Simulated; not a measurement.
# CsHgF3 (Pm-3m): V_F, q = −1, part 2 of 2

Wanted: the geometry of V_F at charge −1 in CsHgF3 (Pm-3m), and the states that it brings. We take a cell of 40 host atoms with 1 F taken out.

Plane-wave PAW DFT, PBEsol and LDA; relaxation and single points of a defect supercell at fixed charge in a uniform background.

So far: Set-up; Relaxing the atoms, PBEsol.

**3. Single point on the relaxed structure**

Level of this step: plane-wave PAW DFT, PBEsol; single point of a charged defect supercell on the structure relaxed with PBEsol.

The relaxed structure is kept and the sampling changed to a 2×2×2 shifted mesh. This run also reports how far each state near the gap is spread.

The sampling is now a 2×2×2 shifted mesh.

qm1.point/input.yaml reads:

```yaml
crystal:
  checkpoint: "../qm1.relax.run"
  host: checkpoint
total_charge: -1
basis:
  ecutwfc: 420
  xc_grid: 2
hamiltonian:
  xc: pbesol
kpoints:
  mp_grid: { grid: [2, 2, 2], shift: [0.5, 0.5, 0.5] }
scf:
  occupations: { method: fermi_dirac, width: 0.01 }
  max_iter: 80
output:
  forces: true
  eigenvalues: true
  charged_corrections:
    epsilon: 3.33
    static_epsilon: 15.26
    defect_position: [0.25, 0.5, 0.25]
  eigenstates: { localisation: true }
  populations: true
  band_densities: [{ bands: [v1, v1] }, { bands: [c1, c1] }]
  write_density: true
  write_potential: true
  volumetric_format: npy
checkpoint:
  read: "../qm1.relax.run"
  write: "../qm1.point.run"
  compress: false
  write_wavefunctions: false
  write_every: 100000
```

Command:

```sh
$ dft run input.yaml --threads 4 --pin off --max-ram 6594MiB --backend cpu --events-out ev --progress --plain --runs-dir out
```

Numbers of over 12 decimals in the logs are rounded to 6 here.

Output:

```text
[...]
crystal.checkpoint: the structure is that of <dir>, a `relax` run, at its step 4: its result, under pbesol at a charge of -1 e; 39 atoms read, 0 with a starting moment; crystal.structure_sha256 for this input is
[...]
Crystal: 39 atoms, lattice volume = 764.283 Å³
Basis set: ecut = 420 eV, 14939 PW (Γ), exchange–correlation on 128×128×128 points (8 copies of the dense FFT grid, shifted against one another)
Bands: 237, of which v1, the nominal top of the filled ones, is band 197 counted from 1 (196 counted from 0)
Symmetry: 1 space group operations
[...]
k-points: 4 of 8 (time reversal used)
[...]
Stability of the state it starts from, as read at its close in the unpolarized treatment: not read negative (Ritz values of 1 − χ₀K, real part plus size of imaginary part, from 1.1 to 1.1, by its mixing steps under no symmetry)
[...]
iter 1 solved again at ethr=1.27e-5 eV; its pass at ethr=3.10e-3 eV (dr2=5.02e-2 eV) is discarded
[...]
SCF iter   9: F=-172446.170834 eV  HF=-172446.170834 eV  |F-HF|=5.41e-9  |Δ(HF+E_count)|=   4.19e-9  Δρ=1.80e-6  dr2=2.32e-8  ethr=2.54e-11  ⟨swp⟩=10.0  Hψ=6422  notcnv=0
SCF 1 converged in 9 iterations: F = -172446.170834 eV  dr2 = 2.32e-8
[...]
SCF converged after 9 iterations
Free energy (F): -172446.170834 eV
[...]
Internal energy: -172446.170834 eV  (E = F + TS)
E sigma→0 (E₀):  -172446.170834 eV
Fermi energy:    7.399749 eV
[...]
--- Forces (eV/Å), atoms counted from 1 ---
  atom   1  Cs     0.01170214     0.00023163     0.01229275
  atom   2  Hg     0.00059055     0.01908638    -0.00106494
  atom   3  F     -0.08050589     0.00547867     0.00010903
  atom   4  F     -0.00043539     0.00633444    -0.08042410
  [... 4 atoms left out ...]
  atom   9  F     -0.00039485     0.00700356     0.08061662
  [... 2 atoms left out ...]
  atom  12  Hg     0.00100536    -0.02160825     0.00023285
  atom  13  F     -0.07953517    -0.00596723    -0.00004428
  atom  14  F     -0.00033935    -0.00549893    -0.07871097
  [... 3 atoms left out ...]
  atom  18  F      0.00026248    -0.00640812     0.08107506
  [... 3 atoms left out ...]
  atom  22  F      0.07940291     0.00704805    -0.00052761
  [... 9 atoms left out ...]
  atom  32  F      0.07968421    -0.00693635    -0.00009110
  [... 7 atoms left out ...]
  max |Σ_I F_I| component: 4.12e-6 eV/Å
--- Charged-cell corrections in eV (Makov–Payne, q = -1.000 e, ε = 3.330 of the electrons, 15.260 with the ions) ---
[...]
E_corr1          = +0.670962  (monopole, q²α_M/2εL)
  F Makov-Payne    = n/a  (the rows are of the electrons' constant alone; dft place-levels tells what screens the charge)
[...]
--- Band table (eV) ---
[...]
[... further k-points left out ...]
--- Löwdin populations: 39 sites ---
  site symbol       q [e]
     0     Cs      8.2219
     1     Hg     18.7687
     2      F      7.6759
     3      F      7.6759
  [... 4 atoms left out ...]
     8      F      7.6759
  [... 2 atoms left out ...]
    11     Hg     18.7667
    12      F      7.6760
    13      F      7.6761
  [... 3 atoms left out ...]
    17      F      7.6760
  [... 3 atoms left out ...]
    21      F      7.6759
  [... 9 atoms left out ...]
    31      F      7.6760
  [... 7 atoms left out ...]
  spilling = 0.004772 (of n_electrons = 394.000000)
--- Band densities, each state counted as filled ---
  window                                       electrons  max residual (eV)  cut levels
  bands: [v1, v1]                               2.000000            6.2e-10           0
  bands: [c1, c1]                               2.000000             4.9e-5           0
```

Run time: 53 s. Hardware: 4 threads of Arm Neoverse V2, shared host; peak memory 3.3 GiB.

Under PBEsol at a 2×2×2 shifted mesh the largest force component on this structure is 0.08 eV/Å.

From eigenstates.tsv, first k-point; energies on the run's zero. The participation number counts the atoms that a state is spread over, of 39; bands count from 0.

```csv
spin,band,energy (eV),occupation,participation,largest share on,share
both,191,4.567,2.00,15.8,F5,0.16
both,192,5.217,2.00,19.0,Hg12,0.09
both,193,5.242,2.00,23.6,Hg2,0.06
both,194,5.272,2.00,13.8,Hg36,0.12
both,195,5.294,2.00,18.7,Hg16,0.07
both,196,6.789,2.00,23.3,Hg2,0.09
both,197,8.011,0.00,15.6,Hg2,0.15
both,198,8.258,0.00,18.2,Hg12,0.12
both,199,8.451,0.00,17.6,Hg7,0.10
both,200,9.009,0.00,20.5,Hg36,0.11
both,201,9.215,0.00,25.1,Hg26,0.08
```

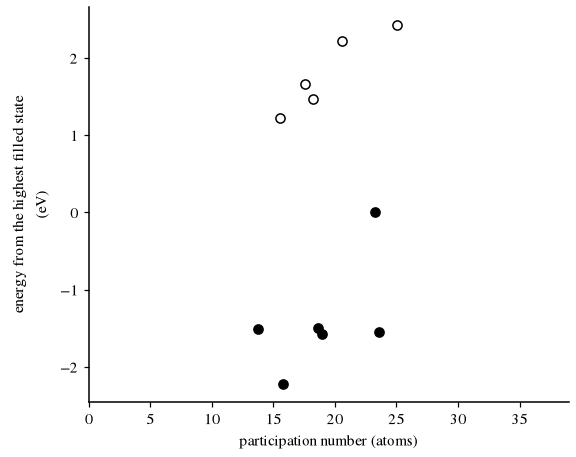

States next to the filling edge at the first k-point: energy against spread. Filled marks are occupied, open marks empty.

Under PBEsol at the first k-point of a 2×2×2 shifted mesh, the highest filled state is spread over 23 of 39 atoms, and the lowest empty one, 1.22 eV above it, is spread over 16 of 39 atoms.

Valence electrons by atom (Löwdin), nearest atoms first, with the excess over far atoms of the same element, which can also hold differences between inequivalent host sites (the log counts sites from 0):

```csv
atom,distance from the centre (Å),electrons,excess
Hg12,2.21,18.767,0.098
Hg2,2.22,18.769,0.100
F18,3.08,7.676,-0.008
F13,3.09,7.676,-0.008
F3,3.09,7.676,-0.008
F14,3.09,7.676,-0.008
F9,3.10,7.676,-0.008
F32,3.10,7.676,-0.008
```

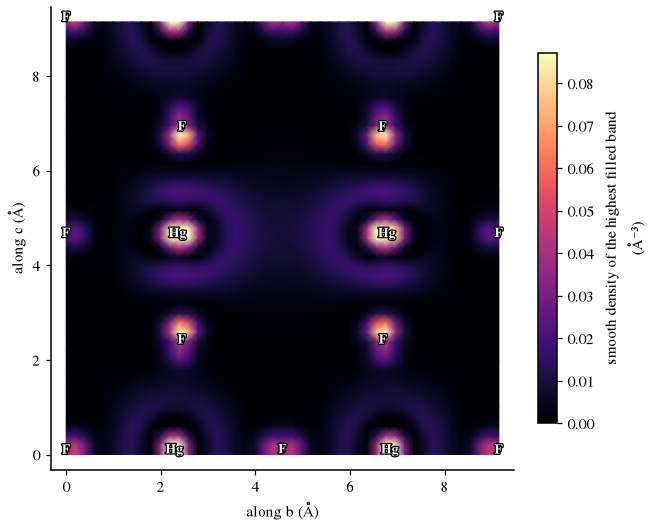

Smooth density of the highest filled band in the bc plane at fractional x = 0.250, through the centre, with atoms of Hg and F within 0.45 Å of it.

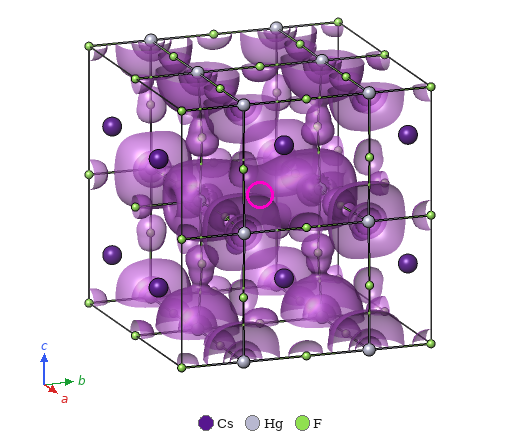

Surface of smooth density of the highest filled band = 0.0049 Å⁻³, which holds about 70 % of the integral of its size. A ring marks the centre wherever it is empty.

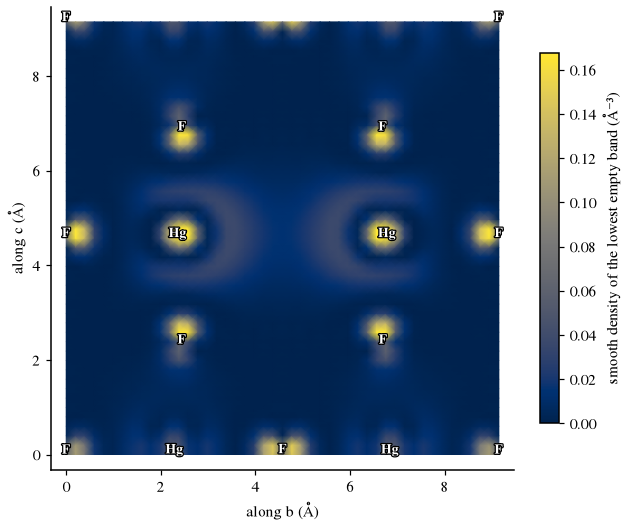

Smooth density of the lowest empty band in the bc plane at fractional x = 0.250, through the centre, with atoms of Hg and F within 0.45 Å of it.

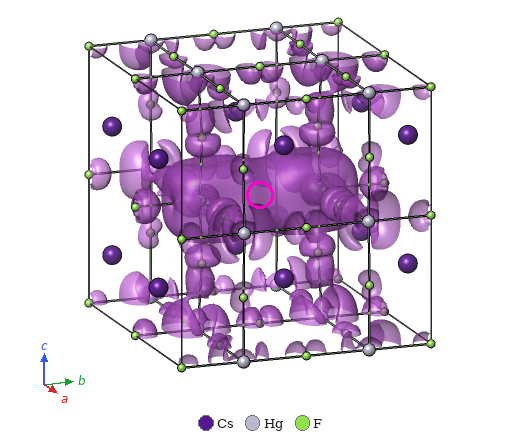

Surface of smooth density of the lowest empty band = 0.0054 Å⁻³, which holds about 70 % of the integral of its size. A ring marks the centre wherever it is empty.

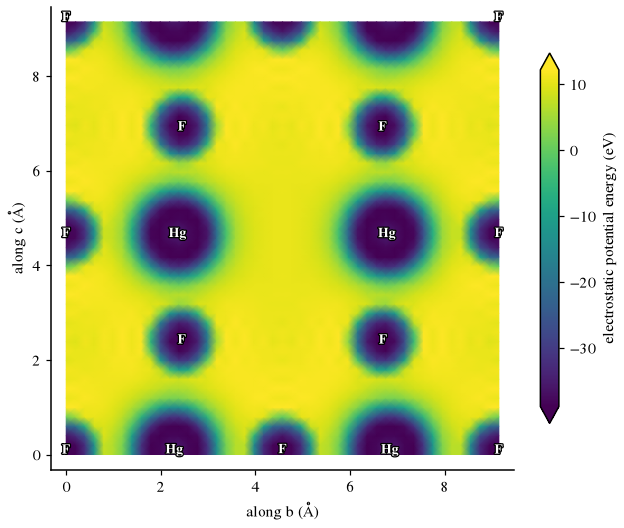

Electrostatic potential energy in the bc plane at fractional x = 0.250, through the centre, with atoms of Hg and F within 0.45 Å of it. With pseudopotentials it is smooth inside the atoms' cores, unlike the true potential.

**4. Single point on the relaxed structure, LDA**

LDA on the same structure is run to see how far the result rests on the functional, though not on the errors that semilocal functionals share; the sampling changes too, to the zone centre alone, so differences hold both changes. This run also reports how far each state near the gap is spread.

The sampling is now the zone centre alone.

qm1.lda/input.yaml, as its differences from qm1.point/input.yaml of step 3:

```diff
@@ -8,5 +8,5 @@
 hamiltonian:
-  xc: pbesol
+  xc: lda
 kpoints:
-  mp_grid: { grid: [2, 2, 2], shift: [0.5, 0.5, 0.5] }
+  mp_grid: { grid: [1, 1, 1] }
 scf:
@@ -27,5 +27,5 @@
   volumetric_format: npy
+  elf: true
 checkpoint:
-  read: "../qm1.relax.run"
-  write: "../qm1.point.run"
+  write: "../qm1.lda.run"
   compress: false
```

Output:

```text
[...]
Crystal: 39 atoms, lattice volume = 764.283 Å³
Basis set: ecut = 420 eV, 14939 PW (Γ), exchange–correlation on 128×128×128 points (8 copies of the dense FFT grid, shifted against one another)
Bands: 237, of which v1, the nominal top of the filled ones, is band 197 counted from 1 (196 counted from 0)
Symmetry: 1 space group operations
[...]
k-points: 1
[...]
SCF iter   1: F=—  HF=-170484.368466 eV  |F-HF|=—  |Δ(HF+E_count)|=         —  Δρ=2.83e-2  dr2=4.50e0  ethr=1.77e-3  ⟨swp⟩=6.0  Hψ=881  notcnv=0  defer=8
[...]
SCF iter  10: F=-170483.064183 eV  HF=-170483.064183 eV  |F-HF|=4.13e-9  |Δ(HF+E_count)|=   3.05e-8  Δρ=1.73e-6  dr2=2.86e-8  ethr=2.54e-11  ⟨swp⟩=18.0  Hψ=1931  notcnv=0
SCF 1 converged in 10 iterations: F = -170483.064183 eV  dr2 = 2.86e-8
[...]
SCF converged after 10 iterations
Free energy (F): -170483.064183 eV
[...]
[... 9 atoms left out ...]
  atom  32  F     -0.02013950     0.00528205    -0.00137149
  [... 7 atoms left out ...]
  max |Σ_I F_I| component: 1.41e-6 eV/Å
[...]
E_corr1          = +0.670962  (monopole, q²α_M/2εL)
[...]
--- Band table (eV) ---
[...]
--- Löwdin populations: 39 sites ---
  site symbol       q [e]
     0     Cs      8.2190
     1     Hg     18.7932
     2      F      7.6659
     3      F      7.6658
  [... 4 atoms left out ...]
     8      F      7.6658
  [... 2 atoms left out ...]
    11     Hg     18.7917
    12      F      7.6660
    13      F      7.6660
  [... 3 atoms left out ...]
    17      F      7.6660
  [... 3 atoms left out ...]
    21      F      7.6659
  [... 9 atoms left out ...]
    31      F      7.6660
  [... 7 atoms left out ...]
  spilling = 0.004668 (of n_electrons = 394.000000)
--- Band densities, each state counted as filled ---
  window                                       electrons  max residual (eV)  cut levels
  bands: [v1, v1]                               2.000000             2.8e-9           0
  bands: [c1, c1]                               2.000000             1.1e-4           0
[key lines of the parts left out:]
Fermi energy:    6.750150 eV
```

Elapsed: 6.7 s, on 4 threads; peak memory 0.82 GiB; 24 s of CPU time.

Under LDA at the zone centre alone the largest force component on this structure is 0.16 eV/Å, so it isn't at rest in these settings.

Under LDA at the zone centre alone, the highest filled state is spread over 21 of 39 atoms, and the lowest empty one, 2.31 eV above it, is spread over 16 of 39 atoms.

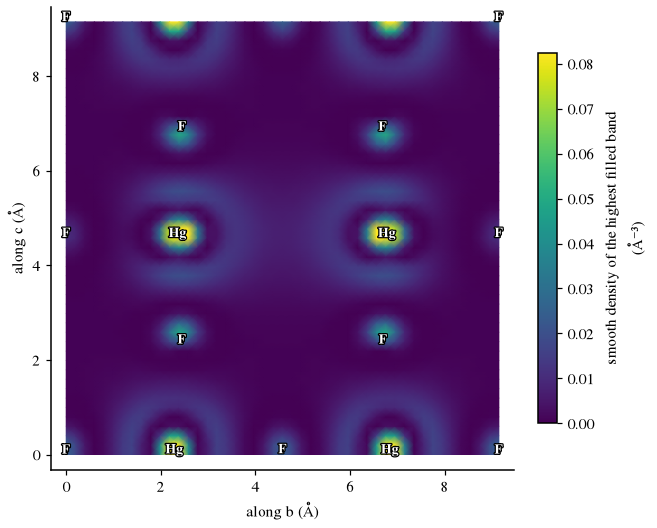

Smooth density of the highest filled band in the bc plane at fractional x = 0.250, through the centre, with atoms of Hg and F within 0.45 Å of it.

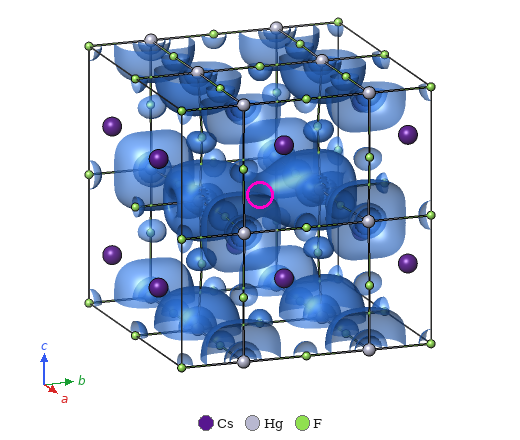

Surface of smooth density of the highest filled band = 0.005 Å⁻³, which holds about 70 % of the integral of its size. A ring marks the centre wherever it is empty.

From the caveats of place-levels on the PBEsol run of this state at a 2×2×2 shifted mesh, each cut to its opening words:

- charge −1: how wide its charge is, is not read beside other atoms or cores, and a band state would take no correction
- charge −1: a band-filling correction moves a carrier to the host's band edge, which changes its energy by -1.480 eV
- charge −1: its displacements don't fall off away from the defect: farther atoms stand 0.015 Å off the host's places

**5. Results**

```yaml
charge: −1
total_moment: none, the run has no spin polarisation
energy_gained_in_the_first_finished_relaxation_of_this_state_as_set_up: 0.51 eV, from the randomly displaced start
largest_displacement_from_the_ideal_sites_pbesol: 0.17 Å
atoms_nearest_to_the_centre_pbesol: Hg 2.21, Hg 2.22, F 3.08, F 3.09, F 3.09, F 3.09, F 3.10, F 3.10, F 3.10, F 3.11 Å
highest_filled_state_at_the_first_k_point_pbesol_2x2x2_shifted_mesh: spread over 23 of 39 atoms
lowest_empty_state_at_the_first_k_point_pbesol_2x2x2_shifted_mesh: 1.22 eV above it, spread over 16 of 39 atoms
highest_filled_state_at_the_first_k_point_lda_zone_centre_alone: spread over 21 of 39 atoms
lowest_empty_state_at_the_first_k_point_lda_zone_centre_alone: 2.31 eV above it, spread over 16 of 39 atoms
```

**Reading.** At charge −1 the cell relaxes by 0.51 eV from its start (a figure that depends in part on that start) in its first finished relaxation; after the last one (PBEsol) atoms stand up to 0.17 Å from the ideal sites; at the first k-point (PBEsol, 2×2×2 shifted mesh) the highest filled state is spread over 23 of 39 atoms and the lowest empty one lies 1.22 eV above it. place-levels (PBEsol) holds charge −1 at 0 μB, and puts (0/−1) at 0.53 eV (with band filling) (no change of the lowest state) above the valence top, with a gap of 0.53 eV. The energy fell by 0.511 eV from the randomly displaced start; against the sites as typed, F18 ends farthest off, by 0.17 Å, once the mean shift is taken out. Under PBEsol at a 2×2×2 shifted mesh, the place-levels run that reads this state adds a band-filling term of -1.48 eV, which it does where it finds carriers beyond a band edge of the host. Limits (PBEsol results): PBEsol makes the gap too small and tends to spread out bound carriers; spin–orbit coupling, which can matter with heavy atoms, is left out.

[Logs are printed without paths, hosts, clocks, repeated set-up lines and the standing remarks that a program may print on its own settings, such as how far it seeks lower states.]

[Hosts, paths, dates, database ids (printed as entryN), source tags and the programs' standing remarks are cut or masked in the printed files.]

[A defect's name tells the site on which it was built; relaxed atoms can leave that site.]

[For some hosts the program warned that the k-mesh of the response run may be too coarse for force constants and the static dielectric constant; such warnings are not shown here.]
